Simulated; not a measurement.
# AlN (P6_3mc): vanadium_Al, q = 0

How does the lattice of AlN (P6_3mc) respond to vanadium_Al at charge 0, and which states lie at the filling edge? The model is a cell of 96 host atoms with 1 Al taken out and 1 V put in.

Calculated with an electronic-structure code; plane-wave PAW DFT, PBE; relaxation and single points of a defect supercell.

## Step 1: Set-up

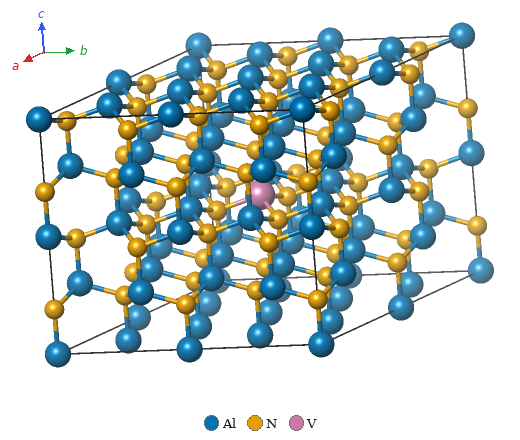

Start, viewed slightly off an axis; aluminium blue, nitrogen orange, vanadium pink. Some periodic images of atoms are drawn too.

The cell holds 96 atoms: 47 Al, 48 N and 1 V. Cell: a = 10.844 Å, b = 10.844 Å, c = 10.036 Å, α = 90.0°, β = 90.0°, γ = 120.0°. It derives from AlN (space group P6_3mc). Nearest the centre at fractional (0.667, 0.667, 0.500): V77 at 0.00 Å, N82 at 1.90 Å, N84 at 1.90 Å, N83 at 1.90 Å, N92 at 1.91 Å, Al73 at 3.09 Å, Al75 at 3.09 Å, Al74 at 3.09 Å.

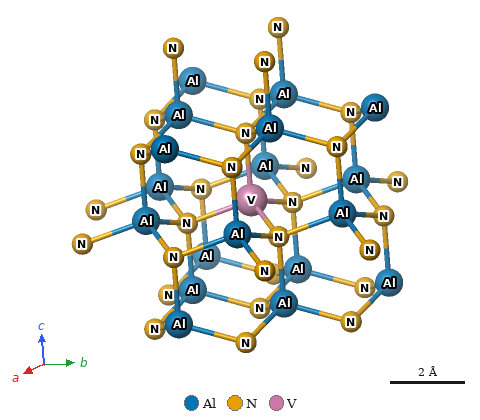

The atoms within 5 Å of the centre.

The host's dielectric constants go in as inputs: (4.48, 4.48, 4.70) for the electrons alone, (8.29, 8.29, 9.84) with the ions, from a response run on this crystal (DFPT, PBE) at that run's own cell.

The cell's shortest repeat is 10.0 Å.

The run is spin-polarised, with the moment locked to 2 μB.

## Step 2: Geometry, PBE

Each atom starts 0.05 Å or so off its site in a random direction: a symmetric start keeps its symmetry, and would miss off-centre moves and Jahn–Teller distortions. Forces are taken at the zone centre alone. The moment is locked at 2 μB to get this spin state; other moments, where tried, are runs of their own.

Input file q0_M2.relax_smeared/input.yaml:

```yaml
crystal:
  lattice:
    - [9.39088498, 5.42182997, 0.0]
    - [-9.39088498, 5.42182997, 0.0]
    - [0.0, 0.0, 10.03558267]
  atoms:
    - { symbol: Al, position: [0.0, 0.16666667, 0.25010949] }
    - { symbol: Al, position: [0.16666667, 0.0, 0.25010949] }
    - { symbol: Al, position: [0.33333333, 0.33333333, 0.25010949] }
    - { symbol: Al, position: [0.0, 0.33333333, 0.50010948] }
    - { symbol: Al, position: [0.16666667, 0.16666667, 0.50010948] }
    - { symbol: Al, position: [0.33333333, 0.0, 0.50010948] }
    - { symbol: "N", position: [0.0, 0.33333333, 0.19088552] }
    - { symbol: "N", position: [0.16666667, 0.16666667, 0.19088552] }
    - { symbol: "N", position: [0.33333333, 0.0, 0.19088552] }
    - { symbol: "N", position: [0.0, 0.16666667, 0.44088552] }
    - { symbol: "N", position: [0.16666667, 0.0, 0.44088552] }
    - { symbol: "N", position: [0.33333333, 0.33333333, 0.44088552] }
    - { symbol: Al, position: [0.0, 0.16666667, 0.75010949] }
    - { symbol: Al, position: [0.16666667, 0.0, 0.75010949] }
    - { symbol: Al, position: [0.33333333, 0.33333333, 0.75010949] }
    - { symbol: Al, position: [0.0, 0.33333333, 1.00010948] }
    - { symbol: Al, position: [0.16666667, 0.16666667, 1.00010948] }
    - { symbol: Al, position: [0.33333333, 0.0, 1.00010948] }
    - { symbol: "N", position: [0.0, 0.33333333, 0.69088552] }
    - { symbol: "N", position: [0.16666667, 0.16666667, 0.69088552] }
    - { symbol: "N", position: [0.33333333, 0.0, 0.69088552] }
    - { symbol: "N", position: [0.0, 0.16666667, 0.94088552] }
    - { symbol: "N", position: [0.16666667, 0.0, 0.94088552] }
    - { symbol: "N", position: [0.33333333, 0.33333333, 0.94088552] }
    - { symbol: Al, position: [0.0, 0.66666667, 0.25010949] }
    - { symbol: Al, position: [0.16666667, 0.5, 0.25010949] }
    - { symbol: Al, position: [0.33333333, 0.83333333, 0.25010949] }
    - { symbol: Al, position: [0.0, 0.83333333, 0.50010948] }
    - { symbol: Al, position: [0.16666667, 0.66666667, 0.50010948] }
    - { symbol: Al, position: [0.33333333, 0.5, 0.50010948] }
    - { symbol: "N", position: [0.0, 0.83333333, 0.19088552] }
    - { symbol: "N", position: [0.16666667, 0.66666667, 0.19088552] }
    - { symbol: "N", position: [0.33333333, 0.5, 0.19088552] }
    - { symbol: "N", position: [0.0, 0.66666667, 0.44088552] }
    - { symbol: "N", position: [0.16666667, 0.5, 0.44088552] }
    - { symbol: "N", position: [0.33333333, 0.83333333, 0.44088552] }
    - { symbol: Al, position: [0.0, 0.66666667, 0.75010949] }
    - { symbol: Al, position: [0.16666667, 0.5, 0.75010949] }
    - { symbol: Al, position: [0.33333333, 0.83333333, 0.75010949] }
    - { symbol: Al, position: [0.0, 0.83333333, 1.00010948] }
    - { symbol: Al, position: [0.16666667, 0.66666667, 1.00010948] }
    - { symbol: Al, position: [0.33333333, 0.5, 1.00010948] }
    - { symbol: "N", position: [0.0, 0.83333333, 0.69088552] }
    - { symbol: "N", position: [0.16666667, 0.66666667, 0.69088552] }
    - { symbol: "N", position: [0.33333333, 0.5, 0.69088552] }
    - { symbol: "N", position: [0.0, 0.66666667, 0.94088552] }
    - { symbol: "N", position: [0.16666667, 0.5, 0.94088552] }
    - { symbol: "N", position: [0.33333333, 0.83333333, 0.94088552] }
    - { symbol: Al, position: [0.5, 0.16666667, 0.25010949] }
    - { symbol: Al, position: [0.66666667, 0.0, 0.25010949] }
    - { symbol: Al, position: [0.83333333, 0.33333333, 0.25010949] }
    - { symbol: Al, position: [0.5, 0.33333333, 0.50010948] }
    - { symbol: Al, position: [0.66666667, 0.16666667, 0.50010948] }
    - { symbol: Al, position: [0.83333333, 0.0, 0.50010948] }
    - { symbol: "N", position: [0.5, 0.33333333, 0.19088552] }
    - { symbol: "N", position: [0.66666667, 0.16666667, 0.19088552] }
    - { symbol: "N", position: [0.83333333, 0.0, 0.19088552] }
    - { symbol: "N", position: [0.5, 0.16666667, 0.44088552] }
    - { symbol: "N", position: [0.66666667, 0.0, 0.44088552] }
    - { symbol: "N", position: [0.83333333, 0.33333333, 0.44088552] }
    - { symbol: Al, position: [0.5, 0.16666667, 0.75010949] }
    - { symbol: Al, position: [0.66666667, 0.0, 0.75010949] }
    - { symbol: Al, position: [0.83333333, 0.33333333, 0.75010949] }
    - { symbol: Al, position: [0.5, 0.33333333, 1.00010948] }
    - { symbol: Al, position: [0.66666667, 0.16666667, 1.00010948] }
    - { symbol: Al, position: [0.83333333, 0.0, 1.00010948] }
    - { symbol: "N", position: [0.5, 0.33333333, 0.69088552] }
    - { symbol: "N", position: [0.66666667, 0.16666667, 0.69088552] }
    - { symbol: "N", position: [0.83333333, 0.0, 0.69088552] }
    - { symbol: "N", position: [0.5, 0.16666667, 0.94088552] }
    - { symbol: "N", position: [0.66666667, 0.0, 0.94088552] }
    - { symbol: "N", position: [0.83333333, 0.33333333, 0.94088552] }
    - { symbol: Al, position: [0.5, 0.66666667, 0.25010949] }
    - { symbol: Al, position: [0.66666667, 0.5, 0.25010949] }
    - { symbol: Al, position: [0.83333333, 0.83333333, 0.25010949] }
    - { symbol: Al, position: [0.5, 0.83333333, 0.50010948] }
    - { symbol: V, position: [0.66666667, 0.66666667, 0.50010948], spin: 2.0 }
    - { symbol: Al, position: [0.83333333, 0.5, 0.50010948] }
    - { symbol: "N", position: [0.5, 0.83333333, 0.19088552] }
    - { symbol: "N", position: [0.66666667, 0.66666667, 0.19088552] }
    - { symbol: "N", position: [0.83333333, 0.5, 0.19088552] }
    - { symbol: "N", position: [0.5, 0.66666667, 0.44088552] }
    - { symbol: "N", position: [0.66666667, 0.5, 0.44088552] }
    - { symbol: "N", position: [0.83333333, 0.83333333, 0.44088552] }
    - { symbol: Al, position: [0.5, 0.66666667, 0.75010949] }
    - { symbol: Al, position: [0.66666667, 0.5, 0.75010949] }
    - { symbol: Al, position: [0.83333333, 0.83333333, 0.75010949] }
    - { symbol: Al, position: [0.5, 0.83333333, 1.00010948] }
    - { symbol: Al, position: [0.66666667, 0.66666667, 1.00010948] }
    - { symbol: Al, position: [0.83333333, 0.5, 1.00010948] }
    - { symbol: "N", position: [0.5, 0.83333333, 0.69088552] }
    - { symbol: "N", position: [0.66666667, 0.66666667, 0.69088552] }
    - { symbol: "N", position: [0.83333333, 0.5, 0.69088552] }
    - { symbol: "N", position: [0.5, 0.66666667, 0.94088552] }
    - { symbol: "N", position: [0.66666667, 0.5, 0.94088552] }
    - { symbol: "N", position: [0.83333333, 0.83333333, 0.94088552] }
  host:
    repeats: [2, 2, 2]
    atoms:
      - { symbol: Al, position: [0.0, 0.33333333, 0.50021897] }
      - { symbol: Al, position: [0.33333333, 0.0, 0.50021897] }
      # ... 10 more atoms of the perfect host
basis:
  ecutwfc: 420
  xc_grid: 2
hamiltonian:
  xc: pbe
kpoints:
  mp_grid: { grid: [1, 1, 1] }
magnetization:
  spin_polarized: true
  initial_magnetization: 2
  spin_locking: { lock_magnetization: hard }
scf:
  occupations: { method: fermi_dirac, width: 0.01 }
  max_iter: 100
output:
  forces: true
  charged_corrections:
    epsilon: [4.48, 4.48, 4.7]
    static_epsilon: [8.29, 8.29, 9.84]
    defect_position: [0.666667, 0.666667, 0.500109]
relax:
  f_tol: 0.01
  max_steps: 80
  random_displacement: { amplitude: 0.05, seed: 2601 }
checkpoint:
  write: "../q0_M2.relax_smeared.run"
  compress: false
  write_wavefunctions: true
  write_every: 100000
```

Launch:

```bash
> dft run input.yaml --threads 4 --pin off --max-ram 9420MiB --backend cpu --events-out ev --progress --plain --runs-dir out
```

Numbers of over 12 decimals in the logs are rounded to 6 here.

The log of the run:

```text
[... repeated set-up lines and file paths are left out, and long positions are rounded to six places ...]
Engine: dft, aarch64-unknown-linux-gnu
Pseudopotentials: kind: paw
Pseudopotential: Al, paw, valence charge 3, recommended cutoff 420 eV (normal), Al.paw
Pseudopotential: N, paw, valence charge 5, recommended cutoff 420 eV (normal), N.paw
Pseudopotential: V, paw, valence charge 13, recommended cutoff 420 eV (normal), V.paw
Functional definition: PBE
  parameter kappa = 0.804
  parameter beta = 0.066725
  exchange = pbe_x(kappa = kappa, mu = beta*pi^2/3)
  correlation = pbe_c(beta = beta)
Crystal: 96 atoms, lattice volume = 1021.939 Å³
Basis set: ecut = 420 eV, 20001 PW (Γ), exchange–correlation on 150×150×144 points (8 copies of the dense FFT grid, shifted against one another)
Bands: 294, of which v1, the nominal top of the filled ones, is band 197 counted from 1 (196 counted from 0)
Symmetry: 1 space group operations
k-points: 1
Non-local potential: Al, projectors of the file, l = 0: 2, l = 1: 2, l = 2: 1
Non-local potential: N, projectors of the file, l = 0: 2, l = 1: 2, l = 2: 1
Non-local potential: V, projectors of the file, l = 0: 3, l = 1: 2, l = 2: 3, l = 3: 1
PAW form: soft (Blöchl's): semilocal exchange-correlation on the pseudo side does not see the compensation charge
PAW one-centre angular grid: Al, 110 points (default); XC on 64 Gauss nodes
PAW one-centre angular grid: N, 110 points (default); XC on 64 Gauss nodes
PAW one-centre angular grid: V, 590 points (default); XC on 64 Gauss nodes
Initial density: superposition of atomic densities (chi_scale 0.1, normalization cell, long waves kept (reshape's long-wave potential 0.26 eV rms))
Starting moments: Σ|m| = 2 μB on 1 of 96 sites
Initial wavefunctions: pseudopotential atomic-orbital guess
Functional: x = pbe(κ = 0.804, μ = 0.219515), c = pbe(β = 0.066725)
SCF iter   1: F=—  HF=-46803.641927 eV  |F-HF|=—  |Δ(HF+E_count)|=         —  Δρ=6.92e-2 (↑6.92e-2 ↓6.88e-2)  dr2=2.49e2  dr2_m=2.05e-1  M=2.000 μB ∫|m|=2.297 μB  β_m=0.30  ethr=3.10e-3  ⟨swp⟩=6.0  Hψ=2255  notcnv=0  defer=116
preconditioner: auto → Resta (q_TF=auto, 2.328 Å⁻¹)  ε∞=3.7  [insulator: Δε(μ)=1.225 eV  Ē_g=13.776 eV  σ=0.010 eV  W_gap=1.00  n_scr=216 (ndim 8)  ℏωp=22.8 eV  f_vac=0.000  D(μ)=0.00/eV (n_scr^D=0)  ε∞_Penn≈3.7]
spin=Collinear: Resta preconditioning applied to the charge; magnetization (m = ρ↑ − ρ↓) channel mixes plain (no charge-response kernel on spin).
SCF iter   2: F=—  HF=-46748.519895 eV  |F-HF|=—  |Δ(HF+E_count)|=    5.51e1  Δρ=3.36e-2 (↑3.36e-2 ↓3.31e-2)  dr2=5.78e1  dr2_m=1.91e-1  M=2.000 μB ∫|m|=2.159 μB  β_m=0.42  ethr=3.10e-3  ⟨swp⟩=3.0  Hψ=1093  notcnv=0  defer=184
SCF iter   3: F=—  HF=-46734.367905 eV  |F-HF|=—  |Δ(HF+E_count)|=    1.42e1  Δρ=1.63e-2 (↑1.63e-2 ↓1.63e-2)  dr2=7.97e0  dr2_m=2.09e-2  M=2.000 μB ∫|m|=2.283 μB  β_m=0.47  ethr=3.10e-3  ⟨swp⟩=2.5  Hψ=949  notcnv=0  defer=184
SCF iter   4: F=—  HF=-46733.617069 eV  |F-HF|=—  |Δ(HF+E_count)|=   7.51e-1  Δρ=1.04e-2 (↑1.04e-2 ↓8.13e-3)  dr2=2.41e0  dr2_m=6.29e-2  M=2.000 μB ∫|m|=2.146 μB  β_m=0.53  ethr=2.02e-3  ⟨swp⟩=3.0  Hψ=1087  notcnv=0  defer=184
SCF iter   5: F=—  HF=-46733.504459 eV  |F-HF|=—  |Δ(HF+E_count)|=   1.13e-1  Δρ=1.79e-3 (↑1.79e-3 ↓1.76e-3)  dr2=1.34e-1  dr2_m=3.54e-4  M=2.000 μB ∫|m|=2.162 μB  β_m=0.53  ethr=6.11e-4  ⟨swp⟩=4.0  Hψ=965  notcnv=0  defer=178
SCF iter   6: F=—  HF=-46733.513496 eV  |F-HF|=—  |Δ(HF+E_count)|=   9.04e-3  Δρ=6.93e-4 (↑6.52e-4 ↓6.93e-4)  dr2=1.45e-2  dr2_m=2.15e-4  M=2.000 μB ∫|m|=2.162 μB  β_m=0.73  ethr=3.39e-5  ⟨swp⟩=2.0  Hψ=808  notcnv=0  defer=178
SCF iter   7: F=—  HF=-46733.526240 eV  |F-HF|=—  |Δ(HF+E_count)|=   1.27e-2  Δρ=3.44e-4 (↑3.44e-4 ↓2.57e-4)  dr2=3.83e-3  dr2_m=3.84e-5  M=2.000 μB ∫|m|=2.158 μB  β_m=0.76  ethr=3.69e-6  ⟨swp⟩=3.5  Hψ=837  notcnv=0  defer=178
SCF iter   8: F=—  HF=-46733.526452 eV  |F-HF|=—  |Δ(HF+E_count)|=   2.13e-4  Δρ=9.60e-5 (↑9.15e-5 ↓9.60e-5)  dr2=3.69e-4  dr2_m=3.03e-6  M=2.000 μB ∫|m|=2.155 μB  β_m=0.78  ethr=9.72e-7  ⟨swp⟩=2.5  Hψ=822  notcnv=0  defer=178
SCF iter   9: F=—  HF=-46733.527545 eV  |F-HF|=—  |Δ(HF+E_count)|=   1.09e-3  Δρ=3.78e-5 (↑3.78e-5 ↓3.63e-5)  dr2=4.83e-5  dr2_m=1.99e-6  M=2.000 μB ∫|m|=2.155 μB  β_m=0.76  ethr=9.37e-8  ⟨swp⟩=2.0  Hψ=982  notcnv=0  defer=178
SCF iter  10: F=—  HF=-46733.527547 eV  |F-HF|=—  |Δ(HF+E_count)|=   1.94e-6  Δρ=1.31e-5 (↑1.31e-5 ↓6.02e-6)  dr2=3.81e-6  dr2_m=2.45e-7  M=2.000 μB ∫|m|=2.155 μB  β_m=0.80  ethr=1.23e-8  ⟨swp⟩=2.0  Hψ=754  notcnv=0  defer=178
SCF iter  11: F=-46733.527546 eV  HF=-46733.527547 eV  |F-HF|=6.06e-7  |Δ(HF+E_count)|=   3.19e-8  Δρ=4.84e-6 (↑4.84e-6 ↓3.78e-6)  dr2=7.48e-7  dr2_m=1.59e-8  M=2.000 μB ∫|m|=2.155 μB  ethr=6.35e-10  ⟨swp⟩=3.0  Hψ=1382  notcnv=0
SCF 1 converged in 11 iterations: F = -46733.527546 eV  dr2 = 7.48e-7
  greatest PAW one-centre occupation: 1.000 electrons in one spin orbital (limit 2), on the V atom at site 76 (counted from 0), in its partial waves of l = 0
relax step   1: F+E_penalty+E_count = -46733.52754639 eV  Δ(F+E_penalty+E_count) = +0.000e0 eV  max|allowed force component| = 2.713e0 eV/Å  Δτ_max = 0.0000 Å  (11 SCF iters, dr2 threshold 2.50e-6 eV, accepted)
[... the SCF cycles and remarks between the steps are left out from here to the last step ...]
relax step   2: F+E_penalty+E_count = -46735.42763084 eV  Δ(F+E_penalty+E_count) = -1.900e0 eV  max|allowed force component| = 1.126e0 eV/Å  Δτ_max = 0.0635 Å  (6 SCF iters, dr2 threshold 1.00e-4 eV, accepted)
relax step   3: F+E_penalty+E_count = -46736.21903630 eV  Δ(F+E_penalty+E_count) = -7.914e-1 eV  max|allowed force component| = 5.155e-2 eV/Å  Δτ_max = 0.0698 Å  (6 SCF iters, dr2 threshold 7.92e-5 eV, accepted)
relax step   4: F+E_penalty+E_count = -46736.21904040 eV  Δ(F+E_penalty+E_count) = -4.101e-6 eV  max|allowed force component| = 5.153e-2 eV/Å  Δτ_max = 0.0000 Å  (5 SCF iters, accepted)
relax step   5: F+E_penalty+E_count = -46736.22059027 eV  Δ(F+E_penalty+E_count) = -1.550e-3 eV  max|allowed force component| = 6.118e-3 eV/Å  Δτ_max = 0.0043 Å  (6 SCF iters, dr2 threshold 1.66e-7 eV, accepted)
iter 1 solved again at ethr=1.09e-11 eV; its pass at ethr=3.10e-3 eV (dr2=4.28e-8 eV) is discarded
SCF iter   1: F=—  HF=-46736.220590 eV  |F-HF|=—  |Δ(HF+E_count)|=         —  Δρ=1.39e-6 (↑1.39e-6 ↓1.09e-6)  dr2=4.24e-8  dr2_m=2.25e-9  M=2.000 μB ∫|m|=2.179 μB  β_m=0.30  ethr=1.09e-11  ⟨swp⟩=1.0  Hψ=1638  notcnv=0  defer=184
SCF iter   2: F=-46736.220590 eV  HF=-46736.220590 eV  |F-HF|=6.25e-9  |Δ(HF+E_count)|=   3.30e-9  Δρ=1.01e-6 (↑1.01e-6 ↓7.36e-7)  dr2=1.85e-8  dr2_m=1.41e-9  M=2.000 μB ∫|m|=2.179 μB  ethr=1.08e-11  ⟨swp⟩=2.0  Hψ=990  notcnv=0
SCF 6 converged in 2 iterations: F = -46736.220590 eV  dr2 = 1.85e-8
relax step   6: F+E_penalty+E_count = -46736.22059028 eV  Δ(F+E_penalty+E_count) = -1.165e-8 eV  max|allowed force component| = 6.066e-3 eV/Å  Δτ_max = 0.0000 Å  (2 SCF iters, accepted)
NSCF: frozen V_eff on 1 k-points
the band table was solved once a step of the walk had ended and its energy, with any forces and stress, was formed, with the checks that follow a solve (2799 applications of the Hamiltonian). They found nothing against the state; [...]
SCF converged after 2 iterations
Magnetization: 2.0000 μB (198.0000 up, 196.0000 down)
Absolute magnetization: 2.1819 μB (∫|ρ↑−ρ↓|, with the PAW one-centre terms)
Spin contamination: 0.0115 ħ² per cell (⟨S²⟩ above its minimum at these occupations)
Per-site moments (μB) at R_I (Å): [(4.806378858498409e-5, 0.783967), (4.806990497557498e-5, 0.783968), (1.761472870702634e-5, 0.784187), [... 93 left out ...]
Free energy (F): -46736.220590 eV
Harris-Foulkes:  -46736.220590 eV  (|F-HF|=6.25e-9)
Internal energy: -46736.220590 eV  (E = F + TS)
E sigma→0 (E₀):  -46736.220590 eV
Fermi energy:    10.155026 (↑ 10.155026, ↓ 9.063453) eV
--- Per-component energies (eV) ---
  E_band       = 450.344735
  E_kinetic    = 7930.561302
  E_local      = -12785.497214  (includes V_loc(G=0)·N_el)
  E_nonlocal   = 2599.741165
  E_hartree    = 4658.333974
  E_xc         = -4967.242055
  E_vxc        = -5303.525039  (∫ρ·V_xc dr)
  E_paw        = -29209.538324  (= ΣΔE_a)
  E_vpaw       = -1307.608211  (= ΣTr[D̂ρ^β])
  E_aug_tail   = 0.004985  (compensation charges beyond the density's cutoff)
  E_ewald      = -14962.584423
  E_smearing   = -0.000000  (= −TS)
  E_closure    = 0.000000  (closes the sum)
  Σ components = -46736.220590   (vs F -46736.220590, Δ=0.00e0)
--- Forces (eV/Å), atoms counted from 1 ---
  atom   1  Al    -0.00019404    -0.00009093     0.00042107
  atom   2  Al     0.00037934    -0.00041770    -0.00008582
  [... 70 atoms left out ...]
  atom  73  Al    -0.00112491     0.00048468    -0.00043232
  atom  74  Al     0.00123849     0.00076931    -0.00081467
  atom  75  Al    -0.00050582     0.00077234    -0.00044296
  [... 1 atom left out ...]
  atom  77  V      0.00021381    -0.00010631    -0.00607613
  [... 4 atoms left out ...]
  atom  82  N     -0.00123228    -0.00079011     0.00142323
  atom  83  N      0.00041855    -0.00081079     0.00145639
  atom  84  N      0.00031004     0.00079397     0.00148389
  atom  85  Al    -0.00049921    -0.00038857     0.00050731
  [... 1 atom left out ...]
  atom  87  Al    -0.00025076     0.00030222     0.00130433
  [... 4 atoms left out ...]
  atom  92  N      0.00029938     0.00000714     0.00223738
  [... 4 atoms left out ...]
  max |Σ_I F_I| component: 9.67e-4 eV/Å
--- Band table (eV) ---
  k-point 0 ↑: bands = ["-55.4426", "-29.3840", "-29.3840", "-29.3098", [... 286 left out ...] "17.2057", "17.2058", "17.2407", "17.2877"]
  k-point 0 ↓: bands = ["-53.7074", "-27.7563", "-27.7562", "-27.4513", [... 286 left out ...] "17.2168", "17.2168", "17.2458", "17.2936"]
--- Relaxed structure (6 steps of the walk, 6 accepted, 0 SCFs on fresh bases) ---
  F+E_penalty+E_count = -46736.22059028 eV   max|allowed force component| = 6.066e-3 eV/Å
  atoms:
    - { symbol: Al, position: [0.000173, 0.167336, 0.250262] }
    - { symbol: Al, position: [0.167030, 0.000483, 0.250267] }
    [... 70 atoms left out ...]
    - { symbol: Al, position: [0.498291, 0.667002, 0.248855] }
    - { symbol: Al, position: [0.666698, 0.498589, 0.248851] }
    - { symbol: Al, position: [0.835121, 0.835422, 0.248848] }
    [... 1 atom left out ...]
    - { symbol: V, position: [0.666712, 0.667015, 0.494465] }
    [... 4 atoms left out ...]
    - { symbol: N, position: [0.492519, 0.667011, 0.438899] }
    - { symbol: N, position: [0.666707, 0.492815, 0.438895] }
    - { symbol: N, position: [0.840901, 0.841211, 0.438895] }
    - { symbol: Al, position: [0.499761, 0.667015, 0.750787] }
    [... 1 atom left out ...]
    - { symbol: Al, position: [0.833656, 0.833964, 0.750782] }
    [... 4 atoms left out ...]
    - { symbol: N, position: [0.666707, 0.667017, 0.695682] }
    [... 4 atoms left out ...]
```

Elapsed: 82 s, on 4 threads of Arm Neoverse V1, shared host; peak memory 2 GiB.

[end of part 1 of 2]

[Logs are printed without paths, hosts, clocks, repeated set-up lines and the standing remarks that a program may print on its own settings, such as how far it seeks lower states.]

[Hosts, paths, dates, database ids (printed as entryN), source tags and the programs' standing remarks are cut or masked in the printed files.]

[A defect's name tells the site on which it was built; relaxed atoms can leave that site.]

[For some hosts the program warned that the k-mesh of the response run may be too coarse for force constants and the static dielectric constant; such warnings are not shown here.]
